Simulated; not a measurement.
**TiH2+ (doublet): correlated methods under varied settings**

Aim: run TiH2+ (doublet) at one geometry under a spread of methods, basis sets, frozen cores, active spaces and options, and see what each costs and gives.

Method: the settings change from run to run; program: unnamed code, Gaussian basis.

## (1) What is computed

The geometry is a PBE0/def2-TZVP stationary point (not a proven minimum) of the parent state, kept for this charge and spin. Outer-core shells of the metal stay frozen.

3 atoms, charge 1, spin multiplicity 2.

Atoms are counted from 1 here; the program's logs count them from 0.

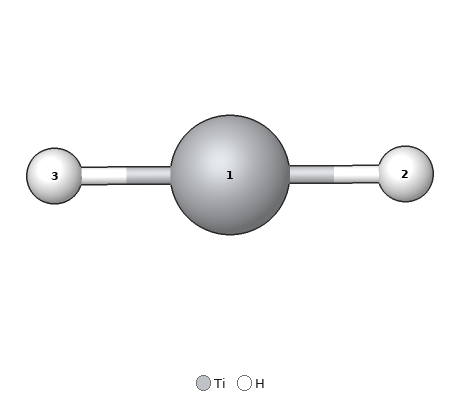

The geometry (titanium light grey, hydrogen white); atoms are numbered from 1 in the order of the file.

## (2) BCCD on ROHF/def2-SVP

File in.yaml:

```yaml
crystal:
  periodic: [false, false, false]
  atoms:
    - {symbol: Ti, position_ang: [0.000000, 0.000000, 0.000000]}
    - {symbol: H, position_ang: [0.000000, 0.000000, -1.847400]}
    - {symbol: H, position_ang: [0.000000, 0.000000, 1.847400]}
basis:
  gaussian: {orbitals: def2-SVP}
total_charge: 1
magnetization: {spin_polarized: false, initial_magnetization: 1}
correlation: {method: bccd, electrons: outside_noble_gas}
scf: {omitted_lower_state_checks: [cluster_reference]}
output: {forces: true}
```

Run with:

```bash
$ dft run in.yaml --threads 1 --pin off --events-out ev --progress --plain --max-ram 2393MiB
```

Output, cut to the lines that bear on the results:

```text
Functional definition: HF
  name "HF"
  cite "Fock, Z. Phys. 61, 126 (1930) doi:10.1007/BF01340294"
  parent pbe
[...]
460 factors; integrals over basis functions are off by at most 1.5e-3 eV
[...]
mean field -23105.16949638 eV, -849.0993177455 hartree, gradient 3.1e-6 eV, S^2 0.750000; 18 other end points of the search recorded, 0 dependent functions left out
9 core orbitals not correlated: weight in the atoms' cores, before any rotation towards them, 1.000 or more for the frozen orbitals, at most 0.000 for the correlated occupied ones
reference -23105.16949638 eV, -849.0993177455 hartree; 3, 2 occupied and 29, 30 virtual orbitals, 460 factors
second order -1.48392969 eV of doubles, -0.00431705 eV of singles
cycle   1  -1.83005951 eV  change   -3.4e-1 eV  update   6.2e-2
[...]
cycle  20  -2.06257650 eV  change   -7.7e-8 eV  update   2.1e-7
[...]
Total energy: -23107.23207287 eV, -849.1751160336 hartree
Atom 0 at     0.000000     0.000000     0.000000 Å, force    -0.000000     0.000000     0.000000 eV/Å
Atom 1 at     0.000000     0.000000    -1.847400 Å, force     0.000000    -0.000000     0.791862 eV/Å
Atom 2 at     0.000000     0.000000     1.847400 Å, force    -0.000000     0.000000    -0.791862 eV/Å
Dipole moment:    -0.000000     0.000000    -0.000000 e Å
Checks for a lower state left out: cluster_reference
```

Run time: 1.9 s. Hardware: 1 thread of Intel Xeon 6975P-C, shared host.

From the report: correlation -2.0626 eV; largest double amplitude 0.06.

## (3) CASCI(3,7)/def2-SVP

in.yaml, as its differences from that of step 2:

```diff
@@ -10,4 +10,4 @@
 magnetization: {spin_polarized: false, initial_magnetization: 1}
-correlation: {method: bccd, electrons: outside_noble_gas}
-scf: {omitted_lower_state_checks: [cluster_reference]}
+correlation: {active_space: {window: {electrons: 3, orbitals: 7}, fixed_orbitals: true}}
+scf: {lower_state_search: off}
 output: {forces: true}
```

The command is unchanged.

Output, cut to the lines that bear on the results:

```text
Functional definition: HF
  name "HF"
  cite "Fock, Z. Phys. 61, 126 (1930) doi:10.1007/BF01340294"
  parent pbe
[...]
460 factors; integrals over basis functions are off by at most 1.5e-3 eV
[...]
mean field -23105.16949638 eV, -849.0993177455 hartree, gradient 3.1e-6 eV, S^2 0.750000; 0 other end points of the search recorded, 0 dependent functions left out
reference -23105.16949638 eV, -849.0993177455 hartree; 12, 11 occupied and 29, 30 virtual orbitals, 460 factors
state -23105.18696310 eV, -849.0999596356 hartree
[...]
WARN: the results are in doubt because the space or a class takes a part of the degenerate orbitals at -3.2833 eV
Total energy: -23105.18696310 eV, -849.0999596356 hartree
Atom 0 at     0.000000     0.000000     0.000000 Å, force     0.000000    -0.000000     0.000000 eV/Å
Atom 1 at     0.000000     0.000000    -1.847400 Å, force    -0.000000     0.000000     0.994964 eV/Å
Atom 2 at     0.000000     0.000000     1.847400 Å, force    -0.000000     0.000000    -0.994964 eV/Å
Dipole moment:     0.000000     0.000000    -0.000000 e Å
In doubt: the space or a class takes a part of the degenerate orbitals at -3.2833 eV
Checks for a lower state left out: starts, cluster_reference, orbital_swaps, neighbouring_geometries, increment
```

It took 0.45 s on 1 thread of Intel Xeon 6975P-C, shared host.

From the report: 18 determinants; active occupations 2.00, 1.00, 0.00, 0.00, 0.00, 0.00, 0.00. Mind the lines of doubt at the end of the log.

## (4) NEVPT4(SD)(5,3)/def2-SVP

in.yaml, as its differences from that of step 3:

```diff
@@ -10,4 +10,4 @@
 magnetization: {spin_polarized: false, initial_magnetization: 1}
-correlation: {active_space: {window: {electrons: 3, orbitals: 7}, fixed_orbitals: true}}
-scf: {lower_state_search: off}
-output: {forces: true}
+correlation: {method: fic_nevpt4_sd, electrons: outside_noble_gas, active_space: {window: {electrons: 5, orbitals: 3}, states: [{multiplicity: 2, weights: [0.5, 1, 1]}]}}
+accuracy: high
+scf: {lower_state_search: light}
```

Launched as before.

Output, cut to the lines that bear on the results:

```text
Functional definition: HF
  name "HF"
  cite "Fock, Z. Phys. 61, 126 (1930) doi:10.1007/BF01340294"
  parent pbe
[...]
867 factors; integrals over basis functions are off by at most 3.8e-9 eV
[...]
mean field -23105.16952153 eV, -849.0993186698 hartree, gradient 4.4e-8 eV, S^2 0.750000; 17 other end points of the search recorded, 0 dependent functions left out
reference -23105.16952153 eV, -849.0993186698 hartree; 12, 11 occupied and 29, 30 virtual orbitals, 867 factors
state -23103.93432897 eV, -849.0539261806 hartree
state -23102.98785947 eV, -849.0191440680 hartree
state -23101.19554986 eV, -848.9532779045 hartree
state -23103.93432897 eV, -849.0539261806 hartree; corrected -23107.15877421 eV, -849.1724223576 hartree
state -23102.98785947 eV, -849.0191440680 hartree; corrected -23105.23988859 eV, -849.1019046115 hartree
state -23101.19554986 eV, -848.9532779045 hartree; corrected -23103.40192514 eV, -849.0343607005 hartree
Total energy: -23104.88848033 eV, -849.0889905963 hartree
```

Run time: 2.4 s. Hardware: 1 thread of Intel Xeon 6975P-C, shared host.

From the report: 2 determinants; active occupations (of the averaged states) 1.80, 1.60, 1.60.

## (5) All runs side by side

Where basis and cores are those of an earlier FCI/def2-SVP run (-23107.3021 eV), and the state is the same kind, the miss against it is given. † marks a result that the program doubts.

| level | correlated | functions | energy (eV) | from FCI (meV) | time |
| --- | --- | --- | --- | --- | --- |
| BCCD on ROHF/def2-SVP | outside noble gas | 41 | -23107.2321 | 70.1 | 1.9 s |
| CASCI(3,7)/def2-SVP † |  | 41 | -23105.1870 | 2115.2 | 0.45 s |
| NEVPT4(SD)(5,3)/def2-SVP (mean of several states) | outside noble gas | 41 | -23104.8885 |  | 2.4 s |

## (6) Results

| quantity | value |
| --- | --- |
| runs | 3 |
| quickest | CASCI(3,7)/def2-SVP †, 0.45 s |
| slowest | NEVPT4(SD)(5,3)/def2-SVP (mean of several states), 2.4 s |

In words: Total energies in different bases, with other cores or another treatment of relativity can't be set against each other. NEVPT4(SD)(5,3)/def2-SVP (mean of several states) took 5 times as long as CASCI(3,7)/def2-SVP †; the jobs differ in more than the method. Hartree-Fock, CASSCF and CASCI lack dynamic correlation by design, so their misses are mostly that.
